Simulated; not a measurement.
# BP (F-43m): H_P, q = +3, part 2 of 2

Wanted: the geometry of H_P at charge +3 in BP (F-43m), and the states that it brings. We take a cell of 54 host atoms with 1 P taken out and 1 H put in.

Plane-wave PAW DFT, r2SCAN; relaxation and single points of a defect supercell at fixed charge in a uniform background.

So far: The starting structure; Geometry, r2SCAN.

### Step 2. Geometry, r2SCAN (continued)

Level of this step: plane-wave PAW DFT, r2SCAN; relaxation of all atoms of a defect supercell at fixed charge in a uniform background; PAW set soft_1.

The steps of the relaxation:

| step | energy less that of the first step (eV) | largest force component (eV/Å) |
| --- | --- | --- |
| 1 | 0.0000 | 2.7506 |
| 2 | -1.6365 | 1.0224 |
| 3 | -2.0146 | 0.2526 |
| 4 | -2.1382 | 0.4299 |
| 5 | -2.2944 | 0.5511 |
| 6 | -2.4338 | 0.4422 |
| 7 | -2.5110 | 0.8585 |
| 8 | -2.7630 | 0.5893 |
| 9 | -2.8962 | 0.2350 |
| 10 | -2.8997 | 0.1512 |
| 11 | -2.9155 | 0.0324 |
| 12 | -2.9151 | 0.0855 |
| 13 | -2.9136 | 0.0692 |
| 14 | -2.9160 | 0.0059 |

Relaxation steps 12, 13 were tried and not accepted.

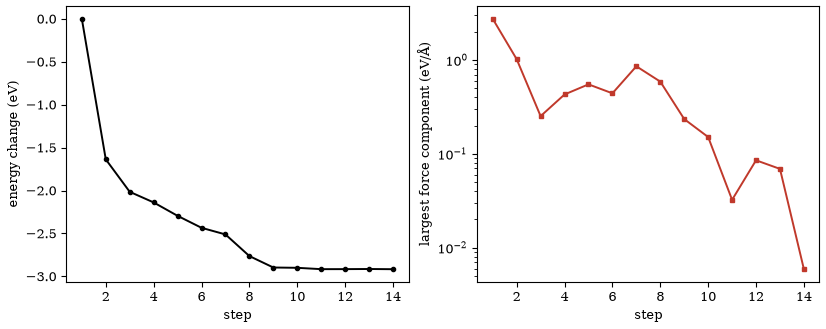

Energy and largest force along the relaxation.

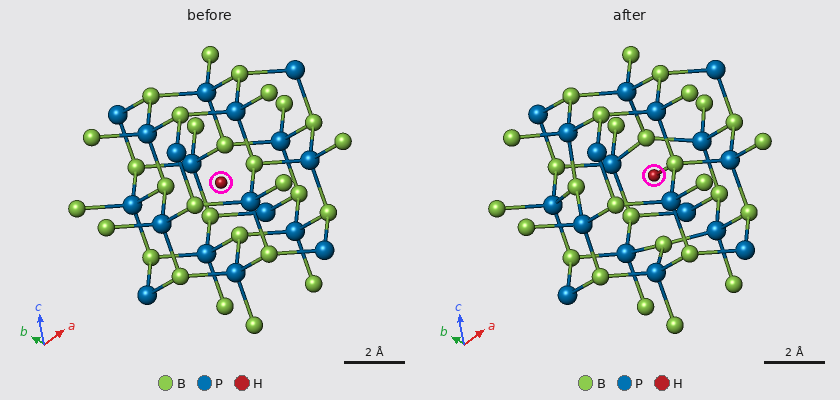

Before and after: the atoms that start within 5 Å of the centre. H10, which moves most, is ringed if it is among them.

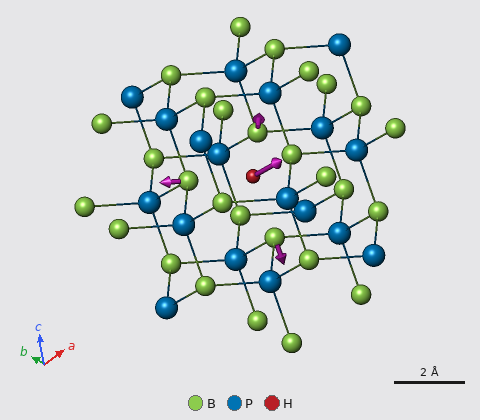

Displacements in the relaxation from the typed sites near the centre, exaggerated, the mean shift taken out; the longest in the cell stands for 0.72 Å.

The atoms that moved most (Å, from the sites as typed, ahead of the random displacement, the mean shift of all atoms taken out):

| atom | dx | dy | dz | length |
| --- | --- | --- | --- | --- |
| H10 | -0.417 | 0.420 | -0.413 | 0.722 |
| B35 | 0.208 | 0.205 | 0.207 | 0.358 |
| B17 | 0.207 | -0.207 | -0.204 | 0.357 |
| B33 | -0.204 | -0.207 | 0.207 | 0.357 |
| P52 | 0.015 | -0.011 | 0.036 | 0.040 |
| P14 | 0.035 | -0.011 | 0.015 | 0.040 |
| P16 | 0.012 | -0.032 | 0.012 | 0.036 |
| P48 | 0.011 | 0.029 | -0.004 | 0.032 |

The largest force component ends at 0.0059 eV/Å, within the tolerance of 0.02 eV/Å. The energy fell by 2.92 eV, counted from the randomly displaced start.

Neighbours of H10 at the end:

| atom | distance (Å) |
| --- | --- |
| B29 | 1.242 |
| P22 | 2.635 |
| P4 | 2.636 |
| P6 | 2.638 |
| B35 | 2.649 |
| B33 | 2.651 |
| B17 | 2.656 |
| P28 | 3.292 |
| P26 | 3.293 |
| P8 | 3.294 |
| P12 | 3.295 |
| P46 | 3.298 |
| P48 | 3.299 |

Among the atoms that came to bonding distance: B29–H10 1.24 Å (from 1.96).

### Step 3. Levels and charges at this geometry

This run also reports how far each state near the gap is spread, and the spin density at the nuclei.

File qp3_M1.point/input.yaml:

```yaml
crystal:
  checkpoint: "../qp3_M1.relax.run"
  host: checkpoint
total_charge: 3
basis:
  ecutwfc: 500
  xc_grid: 2
hamiltonian:
  xc: r2scan
  pseudopotentials: { kind: paw, paw: { folder: soft_1 } }
kpoints:
  mp_grid: { grid: [2, 2, 2], shift: [0.5, 0.5, 0.5] }
magnetization:
  spin_polarized: true
  initial_magnetization: 1
  spin_locking: { lock_magnetization: hard }
scf:
  occupations: { method: fixed }
  max_iter: 80
output:
  forces: true
  eigenvalues: true
  charged_corrections:
    epsilon: 9.31
    static_epsilon: 9.42
    defect_position: [0.25, 0.583333, 0.583333]
  eigenstates: { localisation: true }
  populations: true
  efg: {}
checkpoint:
  read: "../qp3_M1.relax.run"
  write: "../qp3_M1.point.run"
  compress: false
  write_wavefunctions: false
  write_every: 100000
```

On the command line:

```sh
$ dft run input.yaml --threads 4 --pin off --max-ram 7536MiB --backend cpu --events-out ev --progress --plain --runs-dir out
```

Numbers of over 12 decimals in the logs are rounded to 6 here.

What it wrote:

```text
[...]
crystal.checkpoint: the structure is that of <dir>, a `relax` run, at its step 14: its result, under r2scan at a charge of 3 e; 54 atoms read, 0 with a starting moment; crystal.structure_sha256 for this input is
[...]
Crystal: 54 atoms, lattice volume = 630.129 Å³
Basis set: ecut = 500 eV, 16049 PW (Γ), exchange–correlation on 144×144×144 points (8 copies of the dense FFT grid, shifted against one another)
Bands: 159, of which v1, the nominal top of the filled ones, is band 105 counted from 1 (104 counted from 0)
Symmetry: 1 space group operations
[...]
k-points: 4 of 8 (time reversal used)
[...]
Stability of the state it starts from, as read at its close in the collinear treatment: not read, because the mixer in use, unlike msr1, does not test its closes by its own steps (another_mixer); its run was given moments
Starting moments: Σ|m| = 1 μB on 54 of 54 sites; this step starts from the density that it was given
[...]
SCF iter   1: F=—  HF=-24029.217287 eV  |F-HF|=—  |Δ(HF+E_count)|=         —  Δρ=2.01e-7 (↑2.01e-7 ↓2.00e-7)  dr2=8.60e-10  dr2_τ=4.35e-12  dr2_m=4.84e-12  M=1.000 μB ∫|m|=1.071 μB  β_m=1.20  ethr=1.35e-12  ⟨swp⟩=3.2  Hψ=2950  notcnv=0
[...]
SCF iter   2: F=-24029.217287 eV  HF=-24029.217287 eV  |F-HF|=2.69e-10  |Δ(HF+E_count)|=  2.55e-10  Δρ=1.52e-7 (↑1.52e-7 ↓1.50e-7)  dr2=5.26e-10  dr2_τ=2.32e-12  dr2_m=1.82e-13  M=1.000 μB ∫|m|=1.071 μB  ethr=1.00e-12  ⟨swp⟩=1.0  Hψ=1304  notcnv=0
SCF 1 converged in 2 iterations: F = -24029.217287 eV  dr2 = 5.26e-10
[...]
this state was not tested for a lower state beside it, because the mixer in use, unlike msr1, does not test its closes by its own steps (another_mixer; see scf.mixing.algorithm and scf.lower_state_search)
SCF converged after 2 iterations
Magnetization: 1.0000 μB (105.0000 up, 104.0000 down)
Absolute magnetization: 1.0727 μB (∫|ρ↑−ρ↓|, with the PAW one-centre terms)
[...]
Per-site moments (μB) at R_I (Å): [(0.013232, 0.804836), (0.0085106, 0.805582), (0.011904, 0.802718), [... 51 left out ...]
Free energy (F): -24029.217287 eV
[...]
Internal energy: -24029.217287 eV  (E = F + TS)
E sigma→0 (E₀):  -24029.217287 eV
Fermi energy:    8.419096 (↑ 8.423724, ↓ 8.414468) eV
[...]
--- Forces (eV/Å), atoms counted from 1 ---
  atom   1  B      0.00194429    -0.00139847    -0.00113112
  atom   2  P     -0.00260818     0.00264141    -0.00008007
  [... 1 atom left out ...]
  atom   4  P     -0.00038382    -0.00049952     0.00149939
  [... 1 atom left out ...]
  atom   6  P      0.00048643    -0.00045452     0.00105143
  [... 3 atoms left out ...]
  atom  10  H      0.00592843    -0.00551515    -0.00193524
  [... 6 atoms left out ...]
  atom  17  B     -0.00338354     0.00419943    -0.00032044
  [... 4 atoms left out ...]
  atom  22  P     -0.00098241     0.00002847     0.00063688
  [... 6 atoms left out ...]
  atom  29  B      0.00184540    -0.00194353     0.00072992
  [... 3 atoms left out ...]
  atom  33  B      0.00065840     0.00322549    -0.00210747
  [... 1 atom left out ...]
  atom  35  B     -0.00153118    -0.00075816    -0.00236768
  [... 10 atoms left out ...]
  atom  46  P     -0.00124666    -0.00051099     0.00126608
  [... 1 atom left out ...]
  atom  48  P     -0.00013167    -0.00145028     0.00132940
  [... 6 atoms left out ...]
  max |Σ_I F_I| component: 5.88e-3 eV/Å
--- PAW observables at the nuclei: V_zz in 10²¹ V/m², potentials from the cell's mean, atoms counted from 1 ---
  [... 6 lines on atoms farther from the defect left out ...]
  atom   4  P  V_zz =    -1.144740   η = 0.0736   by run symmetry: allowed
            electrostatic potential = -1494.792162 V   contact ρ = 16084.177915 e/Å³   contact ρ_s (e/Å³): all electrons -0.007945, valence -0.009341
  [... 2 lines on atoms farther from the defect left out ...]
  atom   6  P  V_zz =    +0.912885   η = 0.8469   by run symmetry: allowed
[...]
atom  10  H  V_zz =    +1.684766   η = 0.0051   by run symmetry: allowed
[...]
atom  17  B  V_zz =    +3.853085   η = 0.0151   by run symmetry: allowed
[...]
atom  22  P  V_zz =    +0.915315   η = 0.8594   by run symmetry: allowed
[...]
atom  29  B  V_zz =    -0.289950   η = 0.4574   by run symmetry: allowed
[...]
atom  33  B  V_zz =    +3.854449   η = 0.0152   by run symmetry: allowed
[...]
atom  35  B  V_zz =    +3.859115   η = 0.0049   by run symmetry: allowed
[...]
atom  46  P  V_zz =    +1.371933   η = 0.6502   by run symmetry: allowed
[...]
atom  48  P  V_zz =    +1.585060   η = 0.7243   by run symmetry: allowed
[...]
--- Charged-cell corrections in eV (Makov–Payne, q = +3.000 e, ε = 9.310 of the electrons, 9.420 with the ions) ---
[...]
E_corr1          = +2.344829  (monopole, q²α_M/2εL)
  F Makov-Payne    = n/a  (the rows are of the electrons' constant alone; dft place-levels tells what screens the charge)
[...]
--- Band table (eV; the first three rows and the last of 8) ---
[...]
[... further k-points left out ...]
--- Löwdin populations: 54 sites ---
  site symbol       q [e]    m [muB]
     0      B      3.5927     0.0207
     1      P      4.2526     0.0117
  [... 1 atom left out ...]
     3      P      4.2428     0.0128
  [... 1 atom left out ...]
     5      P      4.2419     0.0149
  [... 3 atoms left out ...]
     9      H      0.9504    -0.0009
  [... 6 atoms left out ...]
    16      B      3.2688     0.0250
  [... 4 atoms left out ...]
    21      P      4.2416     0.0149
  [... 6 atoms left out ...]
    28      B      3.5821     0.0183
  [... 3 atoms left out ...]
    32      B      3.2687     0.0255
  [... 1 atom left out ...]
    34      B      3.2686     0.0128
  [... 10 atoms left out ...]
    45      P      4.2500     0.0083
  [... 1 atom left out ...]
    47      P      4.2500     0.0064
  [... 6 atoms left out ...]
  spilling = 0.008346 (of n_electrons = 209.000000)
```

The job ended after 57 s (4 threads of Arm Neoverse V1, shared host; peak memory 2.9 GiB; 3.7 min of CPU time).

States next to the filling edge at the first k-point, on the run's own zero (eigenstates.tsv). The participation number counts the atoms that a state is spread over, of 54; bands count from 0.

```csv
spin,band,energy (eV),occupation,participation,largest share on,share
down,98,7.297,1.00,37.1,P40,0.05
down,99,7.434,1.00,46.1,P6,0.03
down,100,7.619,1.00,47.8,B23,0.03
down,101,7.690,1.00,46.0,B27,0.03
down,102,7.694,1.00,44.5,B9,0.04
down,103,8.415,1.00,44.7,B13,0.03
down,104,8.522,0.00,44.3,B9,0.04
down,105,9.318,0.00,14.9,B35,0.18
down,106,10.120,0.00,11.6,B35,0.23
down,107,10.471,0.00,12.2,B33,0.19
down,108,10.892,0.00,51.5,P36,0.03
up,99,7.373,1.00,45.7,P6,0.03
up,100,7.572,1.00,48.0,B23,0.03
up,101,7.613,1.00,46.1,B45,0.03
up,102,7.680,1.00,44.6,B9,0.04
up,103,8.357,1.00,44.8,B13,0.03
up,104,8.424,1.00,44.9,B9,0.04
up,105,9.285,0.00,15.2,B35,0.17
up,106,10.086,0.00,11.2,B35,0.24
up,107,10.418,0.00,11.6,B17,0.19
up,108,10.873,0.00,51.5,P36,0.03
up,109,10.919,0.00,47.4,B17,0.04
```

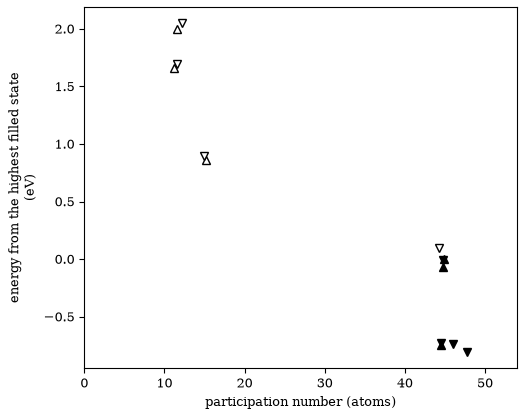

States next to the filling edge at the first k-point: energy against spread. Filled marks are occupied, open marks empty; triangles up and down are the spins.

Löwdin populations of the atoms near the centre, and their excess over far atoms of the same element, which can also hold differences between inequivalent host sites (the log counts sites from 0):

```
atom  distance from the centre (Å)  electrons  excess
 H10                          0.72      0.950       -
 B29                          1.96      3.582   0.006
 B17                          2.32      3.269  -0.307
 B33                          2.33      3.269  -0.307
 B35                          2.33      3.269  -0.307
  P4                          3.18      4.243  -0.007
  P6                          3.19      4.242  -0.008
 P22                          3.19      4.242  -0.008
```

The atoms' spheres hold 0.57 of the 1 μB, none over 0.03 μB.

Contact couplings A = (2/3) μ0 ge μB gN μN ρs / (2S h), for each element's most abundant magnetic isotope:

```csv
atom,isotope,distance from the centre (Å),contact spin density (e/Å³),A (MHz)
P36,31P,5.54,0.0243,6.5
P44,31P,5.55,-0.0192,-5.1
P34,31P,5.54,0.0184,4.9
P18,31P,5.54,0.0181,4.9
B33,11B,2.33,0.0223,4.7
B17,11B,2.32,0.0219,4.6
P40,31P,5.54,-0.0173,-4.6
P2,31P,5.54,-0.0173,-4.6
P50,31P,4.55,0.0170,4.6
P8,31P,3.22,-0.0135,-3.6
```

From the caveats of place-levels on the r2SCAN run of this state at a 2×2×2 shifted mesh, each cut to its opening words:

- charge +3 (1 μB): it parts from the run at its places by a charge that spreads by about 1.9 Å along one vector (1.4 Å or more is wide), by its potential at epsilon 9.31, taken [...]
- charge +3 (1 μB): a band-filling correction moves a carrier to the host's band edge, which changes its energy by -1.533 eV
- charge +3 (1 μB): its alignment with the host at atomic sites is doubtful: the mean over the far sites moves by -0.1937 eV from their farther parts to their nearer, more than [...]
- charge +3 (1 μB): filled levels lie above empty ones at the fixed electron count
- charge +3 (1 μB): flagged: stability check not made

### Step 4. Outcome

```yaml
charge: +3
total_moment: 1.00 μB, locked in the input
energy_gained_in_the_first_finished_relaxation_of_this_state_as_set_up: 2.92 eV, from the randomly displaced start
largest_displacement_from_the_ideal_sites: 0.72 Å
neighbours_of_h10: B 1.24, P 2.63, P 2.64, P 2.64, B 2.65, B 2.65, B 2.66 Å
move_of_h10_off_its_site: 0.72 Å
states_at_the_filling_edge: highest filled above lowest empty
```

**Reading.** At charge +3 the cell relaxes by 2.92 eV from its start (a figure that depends in part on that start) in its first finished relaxation; after the last one (r2SCAN) atoms stand up to 0.72 Å from the ideal sites. place-levels (r2SCAN) holds charge +3 at 1 μB, and puts (+3/+2) at 0.00 eV (with band filling) (no change of the lowest state) above the valence top, with a gap of 1.41 eV. The energy fell by 2.916 eV from the randomly displaced start; against the sites as typed, H10 ends farthest off, by 0.72 Å, once the mean shift is taken out. H10 ends 0.72 Å from where it was put, so the defect's name tells the start alone. Against a neutral run at the same places, place-levels reads the difference in charge as wide (1.85 Å where it is widest against the cell, wide from 1.36 Å); the carrier so read can be that of either run. Under r2SCAN at a 2×2×2 shifted mesh, the highest filled level lies above the lowest empty one, over k-points or spin channels, which fixed occupations don't describe. Under r2SCAN at a 2×2×2 shifted mesh, the place-levels run that reads this state adds a band-filling term of -1.53 eV, which it does where it finds carriers beyond a band edge of the host. Under r2SCAN the spin or a carrier reads as spread out; as far as it is, those hyperfine couplings shrink as the cell grows and aren't those of a centre alone. Keep in mind: r2SCAN makes the gap too small and tends to spread out bound carriers.

[Logs are printed without paths, hosts, clocks, repeated set-up lines and the standing remarks that a program may print on its own settings, such as how far it seeks lower states.]

[Hosts, paths, dates, database ids (printed as entryN), source tags and the programs' standing remarks are cut or masked in the printed files.]

[A defect's name tells the site on which it was built; relaxed atoms can leave that site.]

[For some hosts the program warned that the k-mesh of the response run may be too coarse for force constants and the static dielectric constant; such warnings are not shown here.]
